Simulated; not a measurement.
# Bands by layer and vacuum level of the (100) face of rock-salt YAs (8-atom slab)

How far below the vacuum do the levels of the (100) face of rock-salt YAs (8-atom slab) lie, and where along the normal do they sit?

Method: DFT, PBEsol, plane-wave PAW, default files, scalar-relativistic, in the first sound run; inputs show where later runs differ.

The database entry behind the starting cell differs from later determinations by our own check (about 0.4 % long), so it need not match the best structure at ambient conditions.

**1. Set-up**

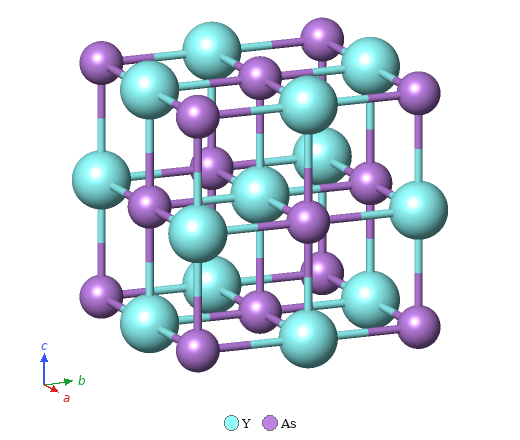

The cell as given, slightly off an axis (yttrium teal, arsenic purple). This picture shows the conventional cell, with its axes. Some periodic images of atoms are drawn too.

**2. The crystal that the slab is cut from**

The crystal itself, as given and without relaxation, is the reference for what the surface changes.

File input.yaml:

```yaml
crystal:
  lattice:
    - [0.0, 2.905, 2.905]
    - [2.905, 0.0, 2.905]
    - [2.905, 2.905, 0.0]
  atoms:
    - { symbol: "Y", position: [0.5, 0.5, 0.5] }
    - { symbol: As, position: [0.0, 0.0, 0.0] }
kpoints:
  mp_grid: { grid: [8, 8, 8] }
scf:
  occupations: { method: fermi_dirac, width: 0.05 }
  n_extra_bands: 4
hamiltonian:
  xc: pbesol
  pseudopotentials: { kind: paw }
output:
  forces: true
  stress: true
```

Started as:

```sh
$ dft run input.yaml --threads 4 --pin off --max-ram 8192MiB --backend cpu --events-out ev --progress --plain --runs-dir out
```

Numbers of over 12 decimals in the logs are rounded to 6 here.

The log of the run:

```text
scf.n_extra_bands = 4 over 13 filled bands (N_el = 26.0): the run solves 17 bands
Engine: dft, aarch64-unknown-linux-gnu
Pseudopotentials: kind: paw
Pseudopotential: Y, paw, valence charge 11, recommended cutoff 420 eV (normal), Y.paw
Pseudopotential: As, paw, valence charge 15, recommended cutoff 420 eV (normal), As.paw
Functional definition: PBEsol
  exchange = pbesol_x
  correlation = pbesol_c
Crystal: 2 atoms, lattice volume = 49.031 Å³
Basis set: ecut = 420 eV, 941 PW (Γ), exchange–correlation on 60×60×60 points (8 copies of the dense FFT grid, shifted against one another)
Bands: 17, of which v1, the nominal top of the filled ones, is band 13 counted from 1 (12 counted from 0)
Symmetry: 48 space group operations
Space group: Fm-3m (ITA 225), of the structure as read, at distance tolerance 3.7e-5 Å
k-points: 29 of 512
Non-local potential: Y, projectors of the file, l = 0: 3, l = 1: 2, l = 2: 2, l = 3: 1
Non-local potential: As, projectors of the file, l = 0: 2, l = 1: 2, l = 2: 3, l = 3: 1
PAW form: soft (Blöchl's): semilocal exchange-correlation on the pseudo side does not see the compensation charge
PAW frozen core: Y, regenerated for the run's functional, and the local potential with it (the file was generated under x = pbe(κ = 0.804, μ = 0.219515), c = pbe(β = 0.066725))
PAW frozen core: As, regenerated for the run's functional, and the local potential with it (the file was generated under x = pbe(κ = 0.804, μ = 0.219515), c = pbe(β = 0.066725))
PAW one-centre angular grid: Y, 590 points (default); XC on 64 Gauss nodes
PAW one-centre angular grid: As, 590 points (default); XC on 64 Gauss nodes
Initial density: superposition of atomic densities (neutral atoms: chi_scale 0, normalization atom), corrected by the library's trained network
Initial wavefunctions: pseudopotential atomic-orbital guess
Functional: x = pbesol(κ = 0.804, μ = 0.123457), c = pbesol(β = 0.046)
SCF iter   1: F=—  HF=-8611.271560 eV  |F-HF|=—  |Δ(HF+E_count)|=         —  Δρ=2.05e-3  dr2=2.08e-3  ethr=1.77e-3  ⟨swp⟩=5.9  Hψ=2290  notcnv=0
preconditioner: auto → none  [insulator: Δε(μ)=0.388 eV  Ē_g=7.368 eV  σ=0.050 eV  W_gap=0.55  n_scr=14 (ndim 8)  ℏωp=15.0 eV  f_vac=0.000  D(μ)=0.28/eV (n_scr^D=0)  ε∞_Penn≈5.1]
SCF iter   2: F=—  HF=-8611.270416 eV  |F-HF|=—  |Δ(HF+E_count)|=   1.14e-3  Δρ=8.78e-4  dr2=1.95e-4  ethr=8.01e-6  ⟨swp⟩=2.0  Hψ=1070  notcnv=0
SCF iter   3: F=—  HF=-8611.270410 eV  |F-HF|=—  |Δ(HF+E_count)|=   5.79e-6  Δρ=4.20e-4  dr2=5.20e-5  ethr=7.49e-7  ⟨swp⟩=3.0  Hψ=852  notcnv=0
SCF iter   4: F=—  HF=-8611.270413 eV  |F-HF|=—  |Δ(HF+E_count)|=   3.32e-6  Δρ=9.60e-5  dr2=2.59e-6  ethr=2.00e-7  ⟨swp⟩=2.0  Hψ=606  notcnv=0
iter 5 did not close the SCF: its close was put off for the readings that it lacked (scf_convergence_deferred on its scf_iter line)
SCF iter   5: F=-8611.270414 eV  HF=-8611.270414 eV  |F-HF|=1.22e-8  |Δ(HF+E_count)|=   1.46e-7  Δρ=1.24e-5  dr2=3.21e-8  ethr=9.94e-9  ⟨swp⟩=2.0  Hψ=597  notcnv=0
SCF iter   6: F=-8611.270414 eV  HF=-8611.270414 eV  |F-HF|=1.78e-10  |Δ(HF+E_count)|=   1.66e-8  Δρ=2.98e-6  dr2=1.27e-9  ethr=1.23e-10  ⟨swp⟩=1.8  Hψ=1517  notcnv=0
SCF 1 converged in 6 iterations: F = -8611.270414 eV  dr2 = 1.27e-9
  greatest PAW one-centre occupation: 0.999 electrons in one spin orbital (limit 2), on the As atom at site 1 (counted from 0), in its partial waves of l = 2
SCF converged after 6 iterations
Free energy (F): -8611.270414 eV
Harris-Foulkes:  -8611.270414 eV  (|F-HF|=1.78e-10)
Internal energy: -8611.268180 eV  (E = F + TS)
E sigma→0 (E₀):  -8611.269297 eV
Entropy (-TS):   -0.002233 eV (-1.117 meV/atom)
Fermi energy:    10.315414 eV
--- Per-component energies (eV) ---
  E_band       = -324.352039
  E_kinetic    = 409.359942
  E_local      = -2335.848028  (includes V_loc(G=0)·N_el)
  E_nonlocal   = -617.304761
  E_hartree    = 1161.248431
  E_xc         = -251.848671
  E_vxc        = -279.361503  (∫ρ·V_xc dr)
  E_paw        = -4566.515472  (= ΣΔE_a)
  E_vpaw       = 176.305170  (= ΣTr[D̂ρ^β])
  E_aug_tail   = 0.000011  (compensation charges beyond the density's cutoff)
  E_ewald      = -2411.474835
  E_core_change = 1.115201  (= ΣΔE_core)
  E_smearing   = -0.002233  (= −TS)
  E_closure    = 0.000000  (closes the sum)
  Σ components = -8611.270414   (vs F -8611.270414, Δ=0.00e0)
--- Forces (eV/Å), atoms counted from 1 ---
  atom   1  Y      0.00000000    -0.00000000     0.00000000
  atom   2  As    -0.00000000     0.00000000     0.00000000
  max |Σ_I F_I| component: 3.78e-29 eV/Å
--- Stress (GPa, compression-positive) ---
       -2.493147      -0.000000       0.000000
       -0.000000      -2.493147       0.000000
        0.000000      -0.000000      -2.493147
  P = ⅓ Tr σ = -2.4931 GPa (-24.931 kbar)
```

Elapsed: 0.96 s, on 4 threads of Arm Neoverse V2, shared host; peak memory 0.34 GiB.

This step gave:

```yaml
free_energy: -8611.2704 eV
energy_at_zero_smearing: -8611.2693 eV
smearing_term_ts: 0.002233 eV
fermi_energy: 10.32 eV
symmetry_operations: 48
pressure: -2.493 GPa
```

At -2.5 GPa the cell is away from the equilibrium volume of this level: left free, it would shrink.

**3. Relaxation**

System of this step: YAs. The cell holds 8 atoms: 4 As and 4 Y. Its edges and angles: a = 4.108 Å, b = 5.810 Å, c = 24.715 Å, α = 90.0°, β = 90.0°, γ = 135.0°. It derives from YAs. How the cell was made: stoichiometric; both faces alike. Regions: L1, 2 atoms (1 As and 1 Y); L2, 2 atoms (1 As and 1 Y); L3, 2 atoms (1 As and 1 Y); rest, 2 atoms (1 As and 1 Y). Vacuum lies along c.

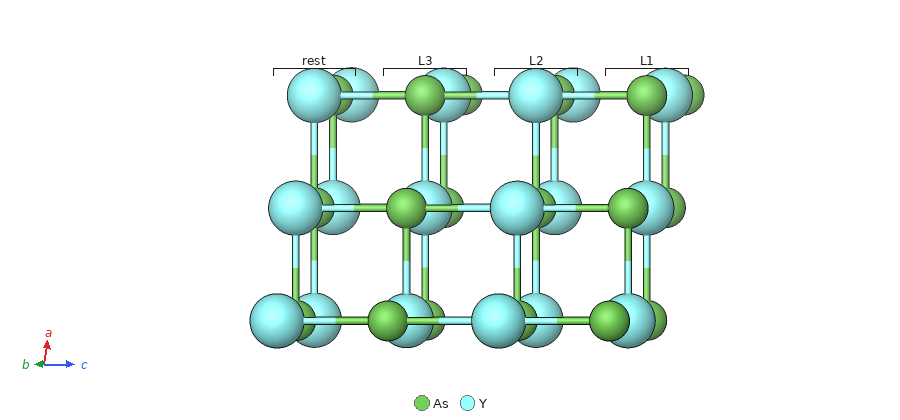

The cell of this step (arsenic green, yttrium light teal). 2×1×1 cells are drawn. Some periodic images of atoms are drawn too.

The cut or typed positions aren't at rest, and spectra shift with geometry, so the relaxation comes first. 4 atoms are held to stand for the bulk.

File input.yaml:

```yaml
crystal:
  lattice:
    - [4.1082903987, 0.0, 0.0]
    - [-4.1082903987, 4.1082903987, 0.0]
    - [0.0, 0.0, 24.715]
  atoms:
    - { symbol: As, position: [1.0, 1.0, 0.676309933] }
    - { symbol: "Y", position: [1.0, 0.5, 0.676309933] }
    - { symbol: As, position: [1.0, 0.5, 0.558769978] }
    - { symbol: "Y", position: [1.0, 1.0, 0.558769978] }
    - { symbol: As, position: [1.0, 1.0, 0.441230022] }
    - { symbol: "Y", position: [1.0, 0.5, 0.441230022] }
    - { symbol: As, position: [1.0, 0.5, 0.323690067] }
    - { symbol: "Y", position: [1.0, 1.0, 0.323690067] }
kpoints:
  mp_grid: { grid: [10, 10, 1] }
scf:
  occupations: { method: fermi_dirac, width: 0.05 }
  n_extra_bands: 8
hamiltonian:
  xc: pbesol
  pseudopotentials: { kind: paw }
output:
  forces: true
  write_potential: true
  volumetric_format: []
relax:
  f_tol: 0.03
  max_steps: 45
  constraints: [{ sites: [2, 3, 4, 5] }]
```

The log of the run:

```text
[...]
Crystal: 8 atoms, lattice volume = 417.141 Å³
Basis set: ecut = 420 eV, 8171 PW (Γ), exchange–correlation on 60×80×360 points (8 copies of the dense FFT grid, shifted against one another)
Bands: 60, of which v1, the nominal top of the filled ones, is band 52 counted from 1 (51 counted from 0)
Symmetry: 16 space group operations
[...]
k-points: 21 of 100
[...]
SCF iter   1: F=—  HF=-34443.310879 eV  |F-HF|=—  |Δ(HF+E_count)|=         —  Δρ=1.56e-3  dr2=1.18e-2  ethr=1.77e-3  ⟨swp⟩=6.7  Hψ=4611  notcnv=0  defer=1
[...]
SCF iter   6: F=-34443.309571 eV  HF=-34443.309573 eV  |F-HF|=1.62e-6  |Δ(HF+E_count)|=   5.47e-6  Δρ=1.20e-5  dr2=2.14e-6  ethr=1.03e-8  ⟨swp⟩=11.7  Hψ=10959  notcnv=0
SCF 1 converged in 6 iterations: F = -34443.309571 eV  dr2 = 2.14e-6
[...]
relax step   1: F+E_penalty+E_count = -34443.30957090 eV  Δ(F+E_penalty+E_count) = +0.000e0 eV  max|allowed force component| = 8.253e-1 eV/Å  Δτ_max = 0.0000 Å  (6 SCF iters, dr2 threshold 2.25e-5 eV, accepted)
[...]
iter 1 solved again at ethr=2.33e-4 eV; its pass at ethr=3.10e-3 eV (dr2=2.42e-1 eV) is discarded
[...]
SCF iter   6: F=-34443.373538 eV  HF=-34443.373536 eV  |F-HF|=1.62e-6  |Δ(HF+E_count)|=   5.44e-7  Δρ=2.12e-5  dr2=2.50e-6  ethr=4.09e-8  ⟨swp⟩=12.8  Hψ=12426  notcnv=0
SCF 2 converged in 6 iterations: F = -34443.373538 eV  dr2 = 2.50e-6
relax step   2: F+E_penalty+E_count = -34443.37353765 eV  Δ(F+E_penalty+E_count) = -6.397e-2 eV  max|allowed force component| = 6.388e-1 eV/Å  Δτ_max = 0.1968 Å  (6 SCF iters, dr2 threshold 4.26e-5 eV, accepted)
SCF iter   1: F=—  HF=-34443.435632 eV  |F-HF|=—  |Δ(HF+E_count)|=         —  Δρ=1.83e-3  dr2=4.60e-2  ethr=3.62e-4  ⟨swp⟩=5.2  Hψ=2456  notcnv=0  defer=40
[...]
SCF iter   5: F=-34443.430451 eV  HF=-34443.430454 eV  |F-HF|=3.86e-6  |Δ(HF+E_count)|=   7.27e-6  Δρ=2.16e-5  dr2=6.69e-6  ethr=2.45e-8  ⟨swp⟩=13.5  Hψ=13475  notcnv=0
SCF 3 converged in 5 iterations: F = -34443.430451 eV  dr2 = 6.69e-6
[...]
relax step   3: F+E_penalty+E_count = -34443.43045061 eV  Δ(F+E_penalty+E_count) = -5.691e-2 eV  max|allowed force component| = 2.170e-2 eV/Å  Δτ_max = 0.0668 Å  (5 SCF iters, dr2 threshold 2.55e-5 eV, accepted)
[...]
SCF iter   5: F=-34443.430455 eV  HF=-34443.430455 eV  |F-HF|=1.19e-9  |Δ(HF+E_count)|=   3.52e-8  Δρ=3.73e-7  dr2=1.38e-9  ethr=9.62e-11  ⟨swp⟩=9.8  Hψ=7925  notcnv=0
SCF 4 converged in 5 iterations: F = -34443.430455 eV  dr2 = 1.38e-9
relax step   4: F+E_penalty+E_count = -34443.43045512 eV  Δ(F+E_penalty+E_count) = -4.504e-6 eV  max|allowed force component| = 2.074e-2 eV/Å  Δτ_max = 0.0000 Å  (5 SCF iters, accepted)
NSCF: frozen V_eff on 21 k-points
the band table was solved once a step of the walk had ended and its energy, with any forces and stress, was formed, with the checks that follow a solve (6061 applications of the Hamiltonian). They found nothing against the state; the energy, forces and stress were not computed again (output.eigenvalues in the input reference)
WARN: The output density's exchange-correlation potential varies sharply where the density is thin. Do not read a vacuum level from v_tot or v_xc, or from such a field of the output density. On a cell that repeats whose density bears no net charge and no dipole along the vacuum's axis use v_es (v_loc + v_h of the components); under efield.dipole_correction with no amplitude use v_es + v_field, which holds any externa [...]
SCF converged after 5 iterations
Free energy (F): -34443.430455 eV
[...]
Internal energy: -34443.423020 eV  (E = F + TS)
E sigma→0 (E₀):  -34443.426738 eV
Entropy (-TS):   -0.007435 eV (-0.929 meV/atom)
Fermi energy:    2.812825 eV
[...]
--- Forces (eV/Å), atoms counted from 1 ---
  atom   1  As     0.00000000     0.00000000    -0.02073715
  atom   2  Y      0.00000000     0.00000000     0.01602905
  atom   3  As     0.00000000     0.00000000    -0.28715369
  atom   4  Y      0.00000000     0.00000000     0.01279300
  atom   5  As     0.00000000     0.00000000     0.28715369
  atom   6  Y      0.00000000     0.00000000    -0.01279300
  atom   7  As     0.00000000     0.00000000     0.02073715
  atom   8  Y      0.00000000     0.00000000    -0.01602905
  max |Σ_I F_I| component: 5.55e-17 eV/Å
--- Band table (eV; the first three rows and the last of 21) ---
  k-point 0: bands = [... 48 lower, 2.3840, 2.7903, 2.7903, 2.8219, 3.0853, 3.0853, 3.4895, 3.9852, ... 4 higher]
  k-point 1: bands = [... 48 lower, 2.2319, 2.3916, 2.5251, 2.7199, 3.0111, 3.3729, 3.9123, 4.3148, ... 4 higher]
  k-point 2: bands = [... 48 lower, 1.6211, 1.8733, 2.0192, 2.1147, 3.7350, 4.0484, 4.3614, 4.5320, ... 4 higher]
  k-point 20: bands = [... 48 lower, 1.5843, 1.5843, 2.2318, 2.2318, 2.7905, 2.7905, 4.3661, 4.3661, ... 4 higher]
--- Relaxed structure (4 steps of the walk, 4 accepted, 0 SCFs on fresh bases) ---
  F+E_penalty+E_count = -34443.43045512 eV   max|allowed force component| = 2.074e-2 eV/Å
  atoms:
    - { symbol: As, position: [1.0, 1.0, 0.677364] }
    - { symbol: Y, position: [1.0, 0.5, 0.671049] }
    - { symbol: As, position: [1.0, 0.5, 0.558769978] }
    - { symbol: Y, position: [1.0, 1.0, 0.558769978] }
    - { symbol: As, position: [1.0, 1.0, 0.441230] }
    - { symbol: Y, position: [1.0, 0.5, 0.441230] }
    - { symbol: As, position: [1.0, 0.5, 0.322636] }
    - { symbol: Y, position: [1.0, 1.0, 0.328951] }
```

The job ended after 25 s (4 threads; peak memory 1.1 GiB).

The steps of the relaxation:

```tsv
step	energy less that of the first step (eV)	largest force component (eV/Å)
1	0.0000	0.8253
2	-0.0640	0.6388
3	-0.1209	0.0217
4	-0.1209	0.0207
```

Forces are held to the 16 operations that the run works with; a distortion that breaks them can't arise in this run.

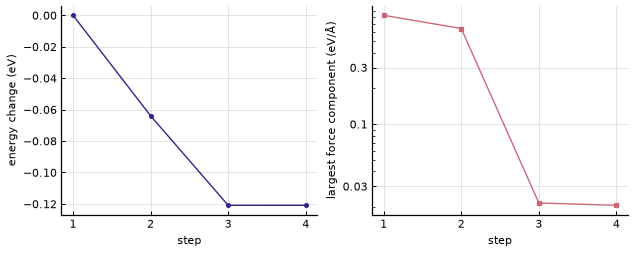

Energy and largest force along the relaxation.

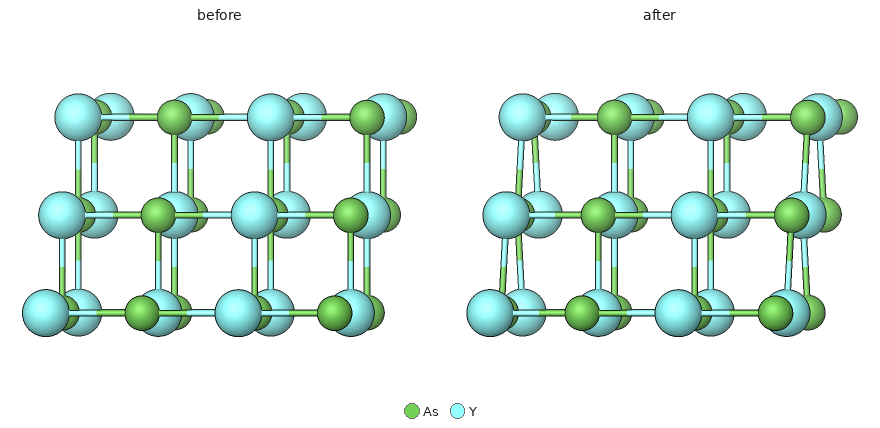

Before and after, at one scale.

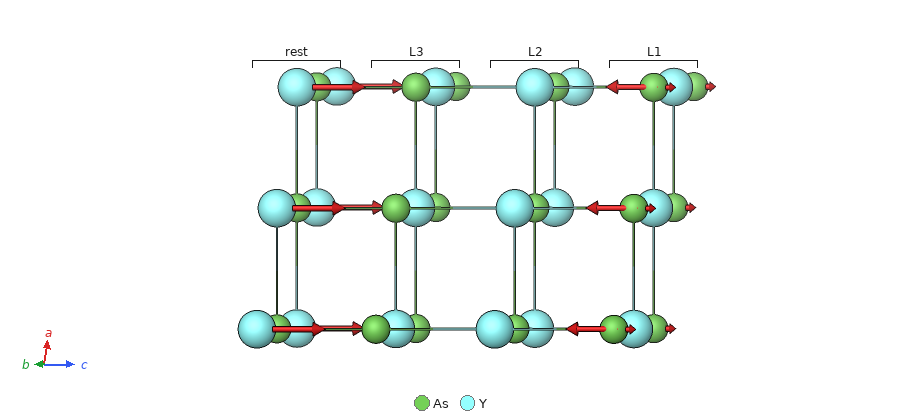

Displacements in the relaxation, exaggerated; the longest in the cell stands for 0.13 Å. 2×1×1 cells are drawn. Some periodic images of atoms are drawn too.

The atoms that moved most (Å):

```tsv
atom	dx	dy	dz	length
Y2	0.000	0.000	-0.130	0.130
Y8	0.000	0.000	0.130	0.130
As7	0.000	0.000	-0.026	0.026
As1	0.000	0.000	0.026	0.026
```

This step gave:

```
free energy               : -34443.4305 eV
energy at zero smearing   : -34443.4267 eV
smearing term TS          : 0.007435 eV
Fermi energy              : 2.813 eV
symmetry operations       : 16
work function, upper face : 4.026 eV
work function, lower face : 4.026 eV
```

The relaxation ends 15 meV an atom lower, with a largest force component of 0.021 eV/Å on the free atoms.

[end of part 1 of 3]

[Logs are printed without paths, hosts, clocks, repeated set-up lines and the standing remarks that a program may print on its own settings, such as how far it seeks lower states.]

[Hosts, paths, dates, database ids (printed as entryN), source tags and the programs' standing remarks are cut or masked in the printed files.]

[Maps of the electrostatic potential energy from the program leave out the sawtooth potential of an applied field or a dipole correction, so their vacuum need not be flat; work functions include it.]
